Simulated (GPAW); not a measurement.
# Cost against accuracy in the optics of BeTe, part 2 of 2

Aim: to see which settings the spectrum of BeTe depends on, and what each costs. The cell comes from an older database entry, whose edges can differ from later determinations, mostly by under a per cent.

GPAW 26.7.0; DFT, RPBE, plane-wave PAW (GPAW data sets), scalar-relativistic, RPA, optical limit.

So far, electronic dielectric constant ε∞, mean over x, y and z (by symmetry where fewer were run): step 4 (dielectric function, RPA) 6.92.

The database entry behind the starting cell differs from later determinations by our own check (an axis about 1.5 % short against later determinations), so it need not match the best structure at ambient conditions.

## Step 8: Coarser mesh, 8×8×8

A change of the response mesh tests the sum over the zone.

This step: DFT, RPBE, plane-wave PAW (GPAW data sets), scalar-relativistic, bands at fixed density (GPAW 26.7.0).

File nscf.py:

```python
from ase.dft.bandgap import bandgap
from gpaw import GPAW, FermiDirac

calc = GPAW('gs.gpw').fixed_density(kpts={'size': (8, 8, 8), 'gamma': True}, nbands=33, convergence={'bands': 27},
                                    occupations=FermiDirac(0.001), txt='nscf.txt')
print('gap (eV)', bandgap(calc, output=None)[0])
print('direct gap (eV)', bandgap(calc, direct=True, output=None)[0])
print('top band over the Fermi level (eV)', min(calc.get_eigenvalues(kpt=k)[26] for k in range(len(calc.get_ibz_k_points()))) - calc.get_fermi_level())
calc.write('full.gpw', mode='all')
```

On the command line:

```
$ OMP_NUM_THREADS=1 python nscf.py
```

Numbers of over 12 decimals in the logs are rounded to 6 here.

Output:

```text
Diagonalizing LCAO Hamiltonian
Converting LCAO to pw mode
convergence criteria:
- Maximum integral of absolute [eigenst]ate change: 4e-08 eV^2 / valence electron
maximum number of iterations: 150

SCF iterations
|iter     |      energy | eigst |  dens |
|iter:   1||             | +3.48 |       |
|iter:   2||             | +1.95 |       |
|iter:   3||             | +0.02 |       |
[...]
|iter:   8||             | -5.99 |       |
|iter:   9||             | -6.97 |       |
|iter:  10||             | -7.56c|       |
SCF steps: 10
  __  _  _
 | _ |_)|_||  |
 |__||  | ||/\| - 26.7.0

Versions:
  Python: 3.12.14
  ASE:    3.29.0
  Numpy:  2.5.5
  Scipy:  1.18.1
  Libxc:  7.0.0

Input parameters:
  mode=PW(ecut=400.0),
  convergence={'bands': 27},
  gpts=array([20, 20, 20]),
  kpts=MonkhorstPack(size=(8, 8, 8), gamma=True),
  maxiter=150,
  nbands=33,
  occupations=Occupations(name='fermi-dirac', width=0.001, fixmagmom=False),
  parallel={},
  xc=XC(name='RPBE')

--- standard output ---
gap (eV) 1.939781
direct gap (eV) 3.606394
top band over the Fermi level (eV) 27.471599
```

Elapsed: 11 s, on 1 thread of Arm Neoverse V2, shared host; peak memory 0.14 GiB.

Against step 3 (now k-mesh 8×8×8), the gap on the k-mesh stays at 1.94 eV.

## Step 9: Dielectric function on the coarser mesh, 8×8×8

This step: DFT, RPBE, plane-wave PAW (GPAW data sets), scalar-relativistic, RPA, optical limit (GPAW 26.7.0).

File df.py:

```python
from gpaw.response.df import DielectricFunction

df = DielectricFunction('full.gpw', frequencies={'type': 'nonlinear', 'domega0': 0.03, 'omega2': 8},
                        ecut=50,
                        eta=0.1,
                        nbands=27,
                        txt='df.txt')
for direction in ['x']:
    df.get_dielectric_function(xc='RPA', direction=direction, filename=f'df_{direction}.csv')
```

On the command line:

```
$ OMP_NUM_THREADS=1 python df.py
```

Output:

```text
Using integrator: PointIntegrator
NonLinearFrequencyDescriptor(from 0.000 to 48.339 eV, 461 points)
Nonperiodic BCs:  [False False False]
Using integrator: PointIntegrator
NonLinearFrequencyDescriptor(from 0.000 to 48.339 eV, 461 points)
Nonperiodic BCs:  [False False False]

Calculating chi0 body with:
    Ground state adapter containing:
    Number of spins: 1
    Number of kpoints: 512
    Number of irreducible kpoints: 29
    Number of completely occupied states: 4
    Number of partially occupied states: 4

    Linear response parametrization:
    q_c: [0.0, 0.0, 0.0]
[...]
Calculating chi0 optical extensions with:
    Ground state adapter containing:
    Number of spins: 1
    Number of kpoints: 512
    Number of irreducible kpoints: 29
    Number of completely occupied states: 4
    Number of partially occupied states: 4

    Linear response parametrization:
    Number of frequency points: 461
    Planewave cutoff: 50.0
    Number of bands: 27
    Number of planewaves: 27
    Broadening (eta): 0.1
Integrating chi0 head and wings.

Symmetries of q_c:
    Direct symmetries (Uq -> q): 24
    Indirect symmetries (TUq -> q): 24
In total 48 allowed symmetries.

29 groups of equivalent kpoints. 94.3359375% reduction.

Integral kind: spectral function wings
```

The job ended after 2.2 s (1 thread; peak memory 0.18 GiB).

Numbers from this step:

```
electronic dielectric constant ε∞, mean over x, y and z (by symmetry where fewer were run) : 7.040
```

The sum runs over mesh points 0.25 Å⁻¹ apart with no interpolation, so peaks are partly noise of the mesh and static values carry its error.

The Im ε has structure finer than the step of the table below, so its rows give means over 1 eV, whole bins alone (the curve runs from 0 to 15.0 eV). Peaks (eV: height): base run 5.2: 22.8, 5.5: 23.2; dielectric function on the coarser mesh, 8×8×8 5.2: 31.8, 5.8: 11.2, 6.7: 14.0.

The runs together. The Im ε by photon energy; means over each step:

| photon energy (eV) | base run | dielectric function on the coarser mesh, 8×8×8 |
| --- | --- | --- |
| 1 | 0.0431 | 0.0455 |
| 2 | 0.115 | 0.123 |
| 3 | 0.372 | 0.446 |
| 4 | 4.89 | 6.48 |
| 5 | 16.7 | 16.8 |
| 6 | 12.5 | 9.41 |
| 7 | 6.96 | 10.2 |
| 8 | 3.76 | 2.38 |
| 9 | 2.49 | 2.30 |
| 10 | 1.93 | 2.24 |
| 11 | 1.33 | 1.25 |
| 12 | 1.03 | 1.08 |
| 13 | 0.801 | 0.749 |
| 14 | 0.655 | 0.640 |

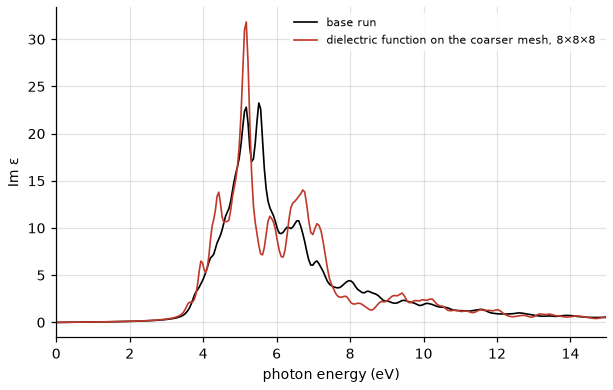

Im ε, plotted against photon energy.

ε∞ goes from 6.92 to 7.04, in 24 % of the base run's time with the bands' step included (this step alone took 2.2 s, against 5.6 s).

## Step 10: Runs side by side

Times include the step that made the bands; memory is that of the last step alone.

Times are for 1 thread of Arm Neoverse V2, shared host. The runs compared:

| no. | run | electronic dielectric constant ε∞, mean over x, y and z (by symmetry where fewer were run) | time | memory (GiB) |
| --- | --- | --- | --- | --- |
| 1 | dielectric function, RPA | 6.923 | 57 s | 0.19 |
| 2 | broadening, 0.5 eV | 6.877 | 57 s | 0.19 |
| 3 | long-range kernel, α = 0.8 with scissors of 1 eV | 8.563 | 57 s | 0.19 |
| 4 | local-field cutoff, 100 eV | 6.757 | 59 s | 0.44 |
| 5 | dielectric function on the coarser mesh, 8×8×8 (k not converged) | 7.040 | 13 s | 0.18 |

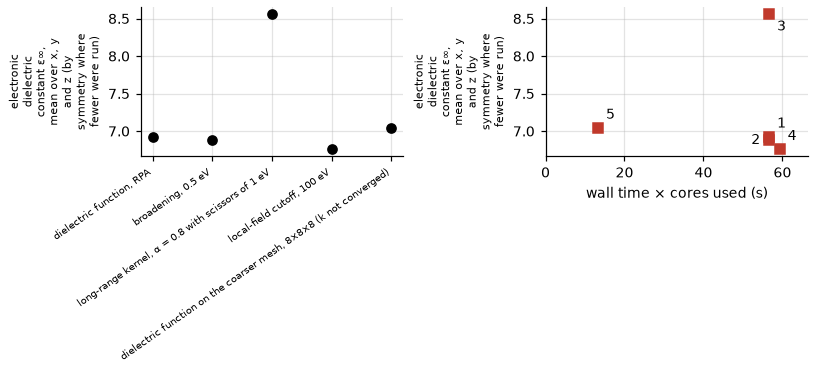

The series as plots; the last panel sets the first result against cost, with the runs numbered as in the table.

## Step 11: Results

* electronic dielectric constant ε∞, mean over x, y and z (by symmetry where fewer were run) (RPA): 6.92
* main peak of Im epsilon, first axis: 5.53 eV

What this shows: ε∞ moves most in “long-range kernel, α = 0.8 with scissors of 1 eV” (+24 %), “local-field cutoff, 100 eV” (-2 %) and “dielectric function on the coarser mesh, 8×8×8” (+2 %). It changes by under 1 % in “broadening, 0.5 eV”. On the mesh the gap is 1.94 eV and the least direct gap 3.61 eV, so on this mesh the band edges lie at different points. Across the runs of step 10 the electronic dielectric constant ε∞, mean over x, y and z (by symmetry where fewer were run) runs from 6.76 (local-field cutoff, 100 eV) to 8.56 (long-range kernel, α = 0.8 with scissors of 1 eV), while the wall time spans a factor of 4.4. In the base spectrum excitons and phonon-assisted transitions are missing; RPBE gaps are as a rule too small, which pulls the onset down and ε∞ up. Long-range and bootstrap kernels model the attraction of electron and hole only roughly. Spin-orbit coupling is left out although heavy atoms are present. The sum runs over mesh points, so small or evenly spaced maxima can still be ripples of the mesh. Besides steps told in other documents, this task had 1 run with a known fault of program or setting; those not told in a step above aren't shown.

[Machine, clock and banner lines and Python warnings are left out of the logs.]

[Logs are printed without paths, hosts, clocks, repeated set-up lines and the standing remarks that a program may print on its own settings, such as how far it seeks lower states.]

[Hosts, paths, dates, database ids (printed as entryN), source tags and the programs' standing remarks are cut or masked in the printed files.]
